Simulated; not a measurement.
# Structure of LaAgSb₂

LaAgSb₂, tetragonal, space group P4/nmm (No. 129); a = 4.385 Å and c = 10.616 Å. Cell and atoms were relaxed with PBEsol.

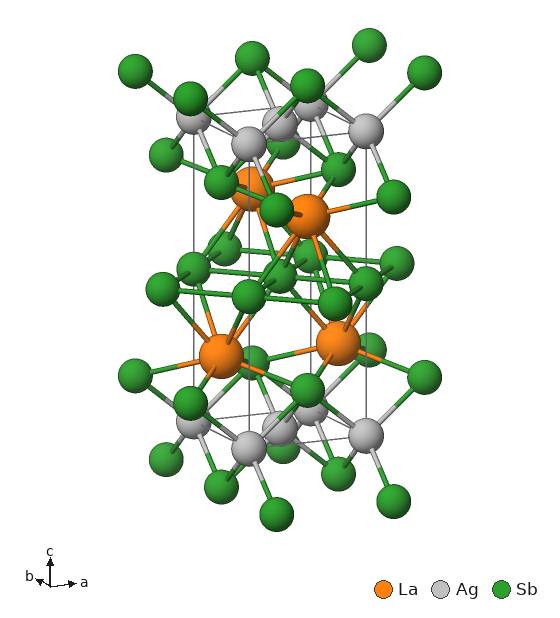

The frame is the conventional cell. Atoms beyond the cell are drawn where they complete the neighbours of those inside.

## Read from the plot

1. How many Sb atoms surround each La, and how far away?
2. By how many Sb atoms is Ag surrounded, and in which shape?

## Answers

1. Eight Sb, four at 3.24 Å and four at 3.37 Å.
2. Four Sb, at the corners of a distorted tetrahedron, 2.84 Å away.

Cost of the run (cell relaxation, PBEsol, LaAgSb2, 8 atoms, k-mesh 10×10×4, cutoff 420 eV): 83 s of wall time on 4 threads of Arm Neoverse V2, shared host.
